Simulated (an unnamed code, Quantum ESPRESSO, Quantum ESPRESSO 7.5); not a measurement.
# Work function of Cr(100), 7 layers

Aim: the work function of each face of Cr(100), 7 layers, and how it moves with functional, pseudopotentials and boundary condition.

Program: Quantum ESPRESSO 7.5. Level of theory: plane-wave DFT, PBE, GBRV ultrasoft pseudopotentials (geometry and cross-check by the unnamed code with PAW datasets; geometry under PBE). Results are calculated unless marked as measured.

**What experiment says.**

“Anisotropic work function of elemental crystals” (2019, arxiv:1902.07811) quotes from earlier work for Cr (polycrystalline sample, no single face): work function, loosely compared (polycrystalline sample, no single face) 4.5 eV.

## 1. Set-up

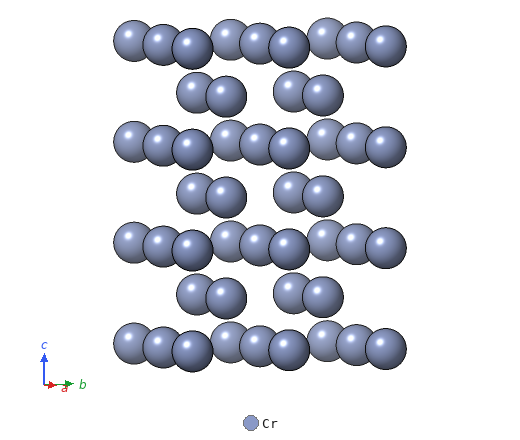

Start, viewed from the side, with the c axis up; chromium light blue. 2×2×1 cells are drawn. Some periodic images of atoms are drawn too.

The cell holds 7 atoms: 7 Cr. Cell: a = 2.880 Å, b = 2.880 Å, c = 24.640 Å, α = 90.0°, β = 90.0°, γ = 90.0°. It derives from Cr. Vacuum lies along c.

## 2. Relaxation with the unnamed code

A relaxation in the unnamed code fixes the structure of this slab for the runs on it.

File input.yaml:

```yaml
crystal:
  lattice:
    - [2.88, 0.0, 0.0]
    - [0.0, 2.88, 0.0]
    - [0.0, 0.0, 24.64]
  atoms:
    - { symbol: Cr, position: [0.0, 0.0, 0.3246753247], spin: 2.0 }
    - { symbol: Cr, position: [0.5, 0.5, 0.3831168831], spin: -2.0 }
    - { symbol: Cr, position: [0.0, 0.0, 0.4415584416], spin: 2.0 }
    - { symbol: Cr, position: [0.5, 0.5, 0.5], spin: -2.0 }
    - { symbol: Cr, position: [0.0, 0.0, 0.5584415584], spin: 2.0 }
    - { symbol: Cr, position: [0.5, 0.5, 0.6168831169], spin: -2.0 }
    - { symbol: Cr, position: [0.0, 0.0, 0.6753246753], spin: 2.0 }
magnetization:
  spin_polarized: true
kpoints:
  mp_grid: { grid: [8, 8, 1] }
hamiltonian:
  xc: pbe
scf:
  occupations: { method: fermi_dirac, width: 0.1 }
  convergence: { dr2_threshold: 1.0e-08 }
efield:
  axis: 3
  dipole_correction: true
  ramp_position: 0.97
  ramp_width: 0.04
relax:
  f_tol: 0.01
  constraints: [{ sites: [2, 3, 4] }]
output:
  write_potential: true
  write_density: true
  volumetric_format: npy
```

On the command line:

```
$ dft run input.yaml --threads 8 --pin off --max-ram 16384MiB --backend cpu --events-out ev --progress --plain --runs-dir out
```

Numbers of over 12 decimals in the logs are rounded to 6 here.

Output:

```text
Engine: dft, aarch64-unknown-linux-gnu
Pseudopotentials: kind: paw
Pseudopotential: Cr, paw, valence charge 14, recommended cutoff 420 eV (normal), Cr.paw
Functional definition: PBE
  parameter kappa = 0.804
  parameter beta = 0.066725
  exchange = pbe_x(kappa = kappa, mu = beta*pi^2/3)
  correlation = pbe_c(beta = beta)
Crystal: 7 atoms, lattice volume = 204.374 Å³
Basis set: ecut = 420 eV, 4007 PW (Γ), exchange–correlation on 40×40×360 points (8 copies of the dense FFT grid, shifted against one another)
Bands: 68, of which v1, the nominal top of the filled ones, is band 49 counted from 1 (48 counted from 0)
Symmetry: 8 space group operations
k-points: 15 of 64
Non-local potential: Cr, projectors of the file, l = 0: 3, l = 1: 2, l = 2: 3, l = 3: 1
PAW form: soft (Blöchl's): semilocal exchange-correlation on the pseudo side does not see the compensation charge
PAW one-centre angular grid: Cr, 590 points (default); XC on 64 Gauss nodes
Initial density: superposition of atomic densities (neutral atoms: chi_scale 0, normalization atom)
Starting moments: Σ|m| = 14 μB on 7 of 7 sites
Initial wavefunctions: pseudopotential atomic-orbital guess
Functional: x = pbe(κ = 0.804, μ = 0.219515), c = pbe(β = 0.066725)
SCF iter   1: F=—  HF=-23654.645800 eV  |F-HF|=—  |Δ(HF+E_count)|=         —  Δρ=7.20e-2 (↑6.69e-2 ↓7.20e-2)  dr2=4.94e1  dr2_m=7.28e-1  M=2.519 μB ∫|m|=10.664 μB  β_m=1.00  ethr=3.10e-3  p=-0.000 e·Å  D=-3.88e-6 V/Å  ΔV_dip=0.00 eV  dr2_dipole=2.55e-9  V_vac-E_F(+/−)=6.36/6.36 eV  ⟨swp⟩=8.7  Hψ=9547  notcnv=0
Mixer restart at iter 1: flushing history
efield: sawtooth ramp at fractional position 0.9700 (set: `efield.ramp_position`, or a place that a band, a saddle search or an elastic batch's reference lends), width 0.0400; the density the first Hamiltonian is built on has a dipole p = -0.000 e·Å; the dipole correction subtracts the counter field D = -3.88e-6 V/Å, which shifts the + side's vacuum level by +0.00 eV against the − side's; the planar-averaged density in the ramp window peaks in size at 7.0e-6 e/Å³
preconditioner: auto → LDOS  [metal: Δε(μ)=0.038 eV  Ē_g=5.005 eV  σ=0.100 eV  W_gap=0.09  n_scr=54 (ndim 8)  ℏωp=16.8 eV  f_vac=0.513  D(μ)=4.23/eV (n_scr^D=14)]
spin=Collinear: LDOS preconditioning applied to the charge; magnetization (m = ρ↑ − ρ↓) channel mixes plain (no charge-response kernel on spin).
SCF iter   2: F=—  HF=-23641.674405 eV  |F-HF|=—  |Δ(HF+E_count)|=    1.30e1  Δρ=2.71e-2 (↑1.98e-2 ↓2.71e-2)  dr2=7.07e0  dr2_m=2.26e-1  M=2.734 μB ∫|m|=11.593 μB  β_m=0.34  ethr=3.10e-3  p=0.000 e·Å  D=4.51e-5 V/Å  ΔV_dip=-0.00 eV  dr2_dipole=1.79e-7  V_vac-E_F(+/−)=5.14/5.14 eV  ⟨swp⟩=3.0  Hψ=5390  notcnv=0  defer=9
density mixer auto → msr1: a metal under ldos (density of states about μ 2.24 of a free-electron gas's, 54 screened modes)
SCF iter   3: F=—  HF=-23640.611913 eV  |F-HF|=—  |Δ(HF+E_count)|=    1.06e0  Δρ=1.75e-2 (↑1.40e-2 ↓1.75e-2)  dr2=5.47e-1  dr2_m=3.15e-1  M=2.933 μB ∫|m|=11.889 μB  β_m=0.57  ethr=3.10e-3  p=0.000 e·Å  D=4.74e-5 V/Å  ΔV_dip=-0.00 eV  dr2_dipole=5.53e-7  V_vac-E_F(+/−)=4.37/4.37 eV  ⟨swp⟩=2.3  Hψ=3490  notcnv=0  defer=3
SCF iter   4: F=—  HF=-23640.793258 eV  |F-HF|=—  |Δ(HF+E_count)|=   1.81e-1  Δρ=7.01e-3 (↑6.93e-3 ↓7.01e-3)  dr2=2.77e-2  dr2_m=8.38e-2  M=3.265 μB ∫|m|=12.095 μB  β_m=0.79  ethr=5.58e-4  p=0.000 e·Å  D=5.50e-5 V/Å  ΔV_dip=-0.00 eV  dr2_dipole=1.93e-7  V_vac-E_F(+/−)=3.93/3.94 eV  ⟨swp⟩=3.2  Hψ=3605  notcnv=0
SCF iter   5: F=—  HF=-23641.150793 eV  |F-HF|=—  |Δ(HF+E_count)|=         —  Δρ=1.93e-2 (↑1.93e-2 ↓1.54e-2)  dr2=8.98e-2  dr2_m=5.48e-1  M=3.976 μB ∫|m|=13.266 μB  β_m=0.79  ethr=2.83e-5  p=0.000 e·Å  D=7.36e-6 V/Å  ΔV_dip=-0.00 eV  dr2_dipole=1.65e-7  V_vac-E_F(+/−)=3.80/3.80 eV  ⟨swp⟩=3.1  Hψ=4761  notcnv=0
SCF iter   6: F=—  HF=-23641.054246 eV  |F-HF|=—  |Δ(HF+E_count)|=   9.65e-2  Δρ=2.86e-3 (↑2.86e-3 ↓2.28e-3)  dr2=3.79e-2  dr2_m=4.30e-3  M=4.052 μB ∫|m|=13.459 μB  β_m=0.79  ethr=2.83e-5  p=-0.000 e·Å  D=-4.46e-5 V/Å  ΔV_dip=0.00 eV  dr2_dipole=1.18e-9  V_vac-E_F(+/−)=3.66/3.66 eV  ⟨swp⟩=2.8  Hψ=4359  notcnv=0
SCF iter   7: F=—  HF=-23641.056355 eV  |F-HF|=—  |Δ(HF+E_count)|=   2.11e-3  Δρ=3.36e-3 (↑3.31e-3 ↓3.36e-3)  dr2=2.37e-2  dr2_m=1.51e-2  M=4.034 μB ∫|m|=13.344 μB  β_m=0.68  ethr=2.83e-5  p=-0.000 e·Å  D=-6.39e-7 V/Å  ΔV_dip=0.00 eV  dr2_dipole=1.44e-8  V_vac-E_F(+/−)=3.71/3.71 eV  ⟨swp⟩=2.4  Hψ=4121  notcnv=0  defer=1
SCF iter   8: F=—  HF=-23641.048759 eV  |F-HF|=—  |Δ(HF+E_count)|=   7.60e-3  Δρ=1.41e-3 (↑1.41e-3 ↓1.28e-3)  dr2=9.32e-4  dr2_m=3.19e-3  M=4.033 μB ∫|m|=13.295 μB  β_m=0.81  ethr=2.42e-5  p=0.000 e·Å  D=4.32e-7 V/Å  ΔV_dip=-0.00 eV  dr2_dipole=3.54e-9  V_vac-E_F(+/−)=3.70/3.70 eV  ⟨swp⟩=2.6  Hψ=4029  notcnv=0  defer=2
SCF iter   9: F=—  HF=-23641.049017 eV  |F-HF|=—  |Δ(HF+E_count)|=   2.59e-4  Δρ=9.98e-4 (↑8.87e-4 ↓9.98e-4)  dr2=1.46e-3  dr2_m=1.27e-3  M=4.035 μB ∫|m|=13.271 μB  β_m=0.91  ethr=9.51e-7  p=0.000 e·Å  D=1.76e-6 V/Å  ΔV_dip=-0.00 eV  dr2_dipole=1.04e-10  V_vac-E_F(+/−)=3.68/3.68 eV  ⟨swp⟩=2.9  Hψ=3649  notcnv=0  defer=2
SCF iter  10: F=—  HF=-23641.048466 eV  |F-HF|=—  |Δ(HF+E_count)|=   5.51e-4  Δρ=4.52e-4 (↑4.52e-4 ↓2.67e-4)  dr2=4.90e-4  dr2_m=1.26e-4  M=4.042 μB ∫|m|=13.277 μB  β_m=0.69  ethr=9.51e-7  p=-0.000 e·Å  D=-1.11e-6 V/Å  ΔV_dip=0.00 eV  dr2_dipole=8.95e-10  V_vac-E_F(+/−)=3.67/3.67 eV  ⟨swp⟩=2.1  Hψ=3508  notcnv=0  defer=2
SCF iter  11: F=—  HF=-23641.048326 eV  |F-HF|=—  |Δ(HF+E_count)|=   1.40e-4  Δρ=9.32e-5 (↑7.11e-5 ↓9.32e-5)  dr2=2.25e-5  dr2_m=6.68e-6  M=4.040 μB ∫|m|=13.276 μB  β_m=0.62  ethr=5.00e-7  p=-0.000 e·Å  D=-4.76e-7 V/Å  ΔV_dip=0.00 eV  dr2_dipole=1.42e-10  V_vac-E_F(+/−)=3.67/3.67 eV  ⟨swp⟩=2.6  Hψ=3489  notcnv=0  defer=2
SCF iter  12: F=—  HF=-23641.048324 eV  |F-HF|=—  |Δ(HF+E_count)|=   1.96e-6  Δρ=1.75e-5 (↑1.75e-5 ↓1.28e-5)  dr2=1.09e-6  dr2_m=3.26e-7  M=4.040 μB ∫|m|=13.274 μB  β_m=0.74  ethr=2.30e-8  p=-0.000 e·Å  D=-4.39e-7 V/Å  ΔV_dip=0.00 eV  dr2_dipole=2.03e-11  V_vac-E_F(+/−)=3.67/3.67 eV  ⟨swp⟩=2.9  Hψ=3807  notcnv=0  defer=2
SCF iter  13: F=—  HF=-23641.048325 eV  |F-HF|=—  |Δ(HF+E_count)|=   1.10e-6  Δρ=7.07e-6 (↑3.01e-6 ↓7.07e-6)  dr2=3.75e-7  dr2_m=2.33e-8  M=4.040 μB ∫|m|=13.274 μB  β_m=0.70  ethr=1.11e-9  p=-0.000 e·Å  D=-7.36e-7 V/Å  ΔV_dip=0.00 eV  dr2_dipole=4.53e-12  V_vac-E_F(+/−)=3.67/3.67 eV  ⟨swp⟩=3.3  Hψ=3737  notcnv=0  defer=2
[...]
preconditioner: auto → LDOS  [metal: Δε(μ)=0.100 eV  Ē_g=4.040 eV  σ=0.100 eV  W_gap=0.25  n_scr=12 (ndim 8)  ℏωp=16.8 eV  f_vac=0.526  D(μ)=3.47/eV (n_scr^D=12)]
spin=Collinear: LDOS preconditioning applied to the charge; magnetization (m = ρ↑ − ρ↓) channel mixes plain (no charge-response kernel on spin).
SCF iter   2: F=—  HF=-23641.093992 eV  |F-HF|=—  |Δ(HF+E_count)|=         —  Δρ=1.84e-4 (↑1.84e-4 ↓1.76e-4)  dr2=1.19e-4  dr2_m=3.25e-5  M=3.858 μB ∫|m|=12.667 μB  β_m=0.30  ethr=2.54e-7  p=0.000 e·Å  D=2.09e-6 V/Å  ΔV_dip=-0.00 eV  dr2_dipole=1.22e-9  V_vac-E_F(+/−)=3.68/3.68 eV  ⟨swp⟩=2.0  Hψ=2992  notcnv=0  defer=3
Mixer restart at iter 2: flushing history
density mixer auto → msr1: a metal under ldos (density of states about μ 2.06 of a free-electron gas's, 54 screened modes)
SCF iter   3: F=—  HF=-23641.093963 eV  |F-HF|=—  |Δ(HF+E_count)|=   2.87e-5  Δρ=1.05e-4 (↑1.05e-4 ↓1.05e-4)  dr2=4.73e-5  dr2_m=8.23e-6  M=3.857 μB ∫|m|=12.664 μB  β_m=0.52  ethr=1.22e-7  p=0.000 e·Å  D=1.61e-6 V/Å  ΔV_dip=-0.00 eV  dr2_dipole=1.85e-9  V_vac-E_F(+/−)=3.68/3.68 eV  ⟨swp⟩=1.5  Hψ=2134  notcnv=0  defer=3
SCF iter   4: F=—  HF=-23641.093968 eV  |F-HF|=—  |Δ(HF+E_count)|=   4.34e-6  Δρ=2.93e-5 (↑2.93e-5 ↓2.73e-5)  dr2=1.43e-6  dr2_m=9.83e-7  M=3.856 μB ∫|m|=12.659 μB  β_m=0.60  ethr=4.83e-8  p=0.000 e·Å  D=1.73e-6 V/Å  ΔV_dip=-0.00 eV  dr2_dipole=7.20e-10  V_vac-E_F(+/−)=3.68/3.68 eV  ⟨swp⟩=2.1  Hψ=2870  notcnv=0  defer=3
SCF iter   5: F=—  HF=-23641.093970 eV  |F-HF|=—  |Δ(HF+E_count)|=   2.15e-6  Δρ=2.98e-5 (↑2.85e-5 ↓2.98e-5)  dr2=1.08e-6  dr2_m=1.40e-6  M=3.856 μB ∫|m|=12.657 μB  β_m=0.75  ethr=1.45e-9  p=0.000 e·Å  D=2.32e-6 V/Å  ΔV_dip=-0.00 eV  dr2_dipole=1.16e-10  V_vac-E_F(+/−)=3.68/3.68 eV  ⟨swp⟩=3.6  Hψ=4290  notcnv=0  defer=3
SCF iter   6: F=—  HF=-23641.093972 eV  |F-HF|=—  |Δ(HF+E_count)|=   1.85e-6  Δρ=1.33e-5 (↑1.33e-5 ↓1.11e-5)  dr2=1.34e-7  dr2_m=2.56e-7  M=3.855 μB ∫|m|=12.656 μB  β_m=0.81  ethr=1.10e-9  p=0.000 e·Å  D=3.02e-6 V/Å  ΔV_dip=-0.00 eV  dr2_dipole=7.74e-13  V_vac-E_F(+/−)=3.68/3.68 eV  ⟨swp⟩=2.1  Hψ=3206  notcnv=0  defer=3
SCF iter   7: F=—  HF=-23641.093972 eV  |F-HF|=—  |Δ(HF+E_count)|=   1.65e-7  Δρ=6.98e-6 (↑6.98e-6 ↓6.12e-6)  dr2=9.74e-8  dr2_m=6.23e-8  M=3.855 μB ∫|m|=12.655 μB  β_m=0.78  ethr=1.36e-10  p=0.000 e·Å  D=3.33e-6 V/Å  ΔV_dip=-0.00 eV  dr2_dipole=1.38e-13  V_vac-E_F(+/−)=3.68/3.68 eV  ⟨swp⟩=3.1  Hψ=3988  notcnv=0  defer=3
SCF iter   8: F=—  HF=-23641.093972 eV  |F-HF|=—  |Δ(HF+E_count)|=   1.79e-8  Δρ=3.03e-6 (↑2.75e-6 ↓3.03e-6)  dr2=1.03e-8  dr2_m=1.28e-8  M=3.855 μB ∫|m|=12.655 μB  β_m=0.79  ethr=9.94e-11  p=0.000 e·Å  D=3.32e-6 V/Å  ΔV_dip=-0.00 eV  dr2_dipole=4.96e-14  V_vac-E_F(+/−)=3.68/3.68 eV  ⟨swp⟩=2.6  Hψ=3908  notcnv=0  defer=3
SCF iter   9: F=—  HF=-23641.093972 eV  |F-HF|=—  |Δ(HF+E_count)|=  1.09e-10  Δρ=1.31e-6 (↑1.24e-6 ↓1.31e-6)  dr2=3.17e-9  dr2_m=2.27e-9  M=3.855 μB ∫|m|=12.655 μB  β_m=0.72  ethr=1.05e-11  p=0.000 e·Å  D=3.34e-6 V/Å  ΔV_dip=-0.00 eV  dr2_dipole=6.16e-14  V_vac-E_F(+/−)=3.68/3.68 eV  ⟨swp⟩=2.8  Hψ=4182  notcnv=0  defer=3
SCF iter  10: F=-23641.093972 eV  HF=-23641.093972 eV  |F-HF|=7.49e-10  |Δ(HF+E_count)|=   1.16e-9  Δρ=4.77e-7 (↑4.77e-7 ↓2.23e-7)  dr2=1.10e-9  dr2_m=7.32e-11  M=3.855 μB ∫|m|=12.655 μB  ethr=3.24e-12  p=0.000 e·Å  D=3.34e-6 V/Å  ΔV_dip=-0.00 eV  dr2_dipole=5.55e-14  V_vac-E_F(+/−)=3.68/3.68 eV  ⟨swp⟩=6.0  Hψ=10970  notcnv=0
SCF 5 converged in 10 iterations: F = -23641.093972 eV  dr2 = 1.10e-9
relax step   5: F+E_penalty+E_count = -23641.09397177 eV  Δ(F+E_penalty+E_count) = -1.061e-4 eV  max|allowed force component| = 2.582e-4 eV/Å  Δτ_max = 0.0042 Å  (10 SCF iters, accepted)
NSCF: frozen V_eff on 15 k-points
the band table was solved once a step of the walk had ended and its energy, with any forces and stress, was formed, with the checks that follow a solve (8465 applications of the Hamiltonian). They found nothing against the state; the energy, forces and stress were not computed again (output.eigenvalues in the input reference)
WARN: The output density's exchange-correlation potential varies sharply where the density is thin. Do not read a vacuum level from v_tot or v_xc, or from such a field of the output density. On a cell that repeats whose density bears no net charge and no dipole along the vacuum's axis use v_es (v_loc + v_h of the components); under efield.dipole_correction with no amplitude use v_es + v_field, which holds any externa [...]
SCF converged after 10 iterations
Magnetization: 3.8554 μB (50.9277 up, 47.0723 down)
Absolute magnetization: 12.6546 μB (∫|ρ↑−ρ↓|, with the PAW one-centre terms)
Spin contamination: 2.2660 ħ² per cell (⟨S²⟩ above its minimum at these occupations)
Per-site moments (μB) at R_I (Å): [(2.391113, 1.006353), (-1.413720, 1.006353), (1.238273, 1.028838), (-1.200164, 1.028838), (1.238273, 1.028838), (-1.413720, 1.006353), (2.391113, 1.006353)]
Free energy (F): -23641.093972 eV
Harris-Foulkes:  -23641.093972 eV  (|F-HF|=7.49e-10)
Internal energy: -23640.969851 eV  (E = F + TS)
E sigma→0 (E₀):  -23641.031911 eV
Entropy (-TS):   -0.124121 eV (-17.732 meV/atom)
Fermi energy:    5.615523 eV
Dipole field:    D = 0.000004 V/Å  (p = 0.000004 e·Å, saw-weighted, corrected)
Work function:   Φ+ = 3.6774 eV   Φ− = 3.6775 eV
Levels:          The Fermi level and band energies are counted from a zero that moves with the ramp; work functions are not
--- Per-component energies (eV) ---
  E_band       = -2343.285589
  E_kinetic    = 2397.942610
  E_local      = -160950.969029  (includes V_loc(G=0)·N_el)
  E_nonlocal   = 561.937427
  E_hartree    = 79289.879999
  E_xc         = -975.192290
  E_vxc        = -1243.593947  (∫ρ·V_xc dr)
  E_paw        = -8373.151543  (= ΣΔE_a)
  E_vpaw       = -1688.370183  (= ΣTr[D̂ρ^β])
  E_aug_tail   = 0.002583  (compensation charges beyond the density's cutoff)
  E_efield     = 0.000000  (sawtooth field / dipole correction)
  E_vefield    = -0.000088  (∫n·V_field dr)
  E_ewald      = 64408.580391
  E_smearing   = -0.124121  (= −TS)
  E_closure    = -0.000000  (closes the sum)
  Σ components = -23641.093972   (vs F -23641.093972, Δ=0.00e0)
--- Forces (eV/Å), atoms counted from 1 ---
  atom   1  Cr     0.00000000     0.00000000    -0.00025817
  atom   2  Cr     0.00000000     0.00000000    -0.00016055
  atom   3  Cr    -0.00000000     0.00000000     0.25019178
  atom   4  Cr     0.00000000     0.00000000     0.00000064
  atom   5  Cr     0.00000000     0.00000000    -0.25019052
  atom   6  Cr     0.00000000     0.00000000     0.00015917
  atom   7  Cr     0.00000000     0.00000000     0.00025756
  max |Σ_I F_I| component: 7.78e-8 eV/Å
--- Band table (eV; the first three rows and the last of 30) ---
  k-point 0 ↑: bands = [... 45 lower, 4.7064, 4.7064, 4.7211, 4.7211, 4.8058, 4.9801, 5.2512, 5.3439, ... 15 higher]
  k-point 1 ↑: bands = [... 45 lower, 4.6742, 4.7087, 4.8963, 5.0710, 5.1323, 5.1609, 5.2268, 5.3655, ... 15 higher]
  k-point 2 ↑: bands = [... 45 lower, 4.4741, 4.6365, 4.7245, 4.7694, 5.2009, 5.3371, 5.7218, 5.7841, ... 15 higher]
  k-point 14 ↓: bands = [... 45 lower, 5.7759, 5.7759, 6.5677, 6.5701, 6.7033, 6.7651, 6.7730, 6.7997, ... 15 higher]
--- Relaxed structure (5 steps of the walk, 5 accepted, 0 SCFs on fresh bases) ---
  F+E_penalty+E_count = -23641.09397177 eV   max|allowed force component| = 2.582e-4 eV/Å
  atoms:
    - { symbol: Cr, position: [0, 0.0, 0.327255] }
    - { symbol: Cr, position: [0.5, 0.5, 0.381775] }
    - { symbol: Cr, position: [0.0, 0.0, 0.441558] }
    - { symbol: Cr, position: [0.5, 0.5, 0.5] }
    - { symbol: Cr, position: [0.0, 0.0, 0.5584415584] }
    - { symbol: Cr, position: [0.5, 0.5, 0.618225] }
    - { symbol: Cr, position: [0, 0.0, 0.672745] }
```

It took 37 s on 8 threads of Arm Neoverse V2, shared host; peak memory 0.99 GiB; 4.7 min of CPU time.

Relaxation path:

```csv
step,energy less that of the first step (eV),largest force component (eV/Å)
1,0.0000,0.4698
2,-0.0299,0.3298
3,-0.0445,0.0998
4,-0.0455,0.0173
5,-0.0456,0.0003
```

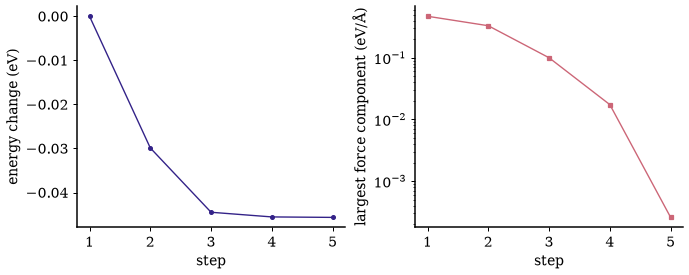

Energy and largest force along the relaxation.

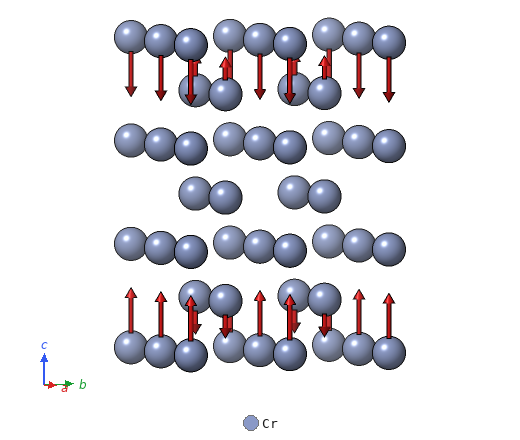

Displacements in the relaxation, exaggerated; the longest in the cell stands for 0.06 Å. 2×2×1 cells are drawn. Some periodic images of atoms are drawn too.

The atoms that moved most (Å):

| atom | dx | dy | dz | length |
| --- | --- | --- | --- | --- |
| Cr1 | 0.000 | 0.000 | 0.064 | 0.064 |
| Cr7 | 0.000 | 0.000 | -0.064 | 0.064 |
| Cr6 | 0.000 | 0.000 | 0.033 | 0.033 |
| Cr2 | 0.000 | 0.000 | -0.033 | 0.033 |

The relaxation lowers the energy by 7 meV an atom. Held were the atoms numbered 3, 4 and 5; the forces quoted are those on the free ones.

This step gave:

```
free energy                     : -23641.0940 eV
energy at zero smearing         : -23641.0319 eV
smearing term TS                : 0.1241 eV
Fermi energy                    : 5.616 eV
magnetization                   : 3.855 μB
absolute magnetization          : 12.65 μB
site moments                    : 2.391, -1.414, 1.238, -1.200, 1.238, -1.414, 2.391 μB
symmetry operations             : 8
work function of the upper face : 3.677 eV
work function of the lower face : 3.678 eV
dipole along the normal         : 4.13e-6 e·Å
```

(Continued in part 2 of 7.)

[Logs are printed without paths, hosts, clocks, repeated set-up lines and the standing remarks that a program may print on its own settings, such as how far it seeks lower states.]

[Hosts, paths, dates, database ids (printed as entryN), source tags and the programs' standing remarks are cut or masked in the printed files.]

[Maps of the electrostatic potential energy from the unnamed code leave out the sawtooth potential of an applied field or a dipole correction, so their vacuum need not be flat; planar profiles and work functions include it.]
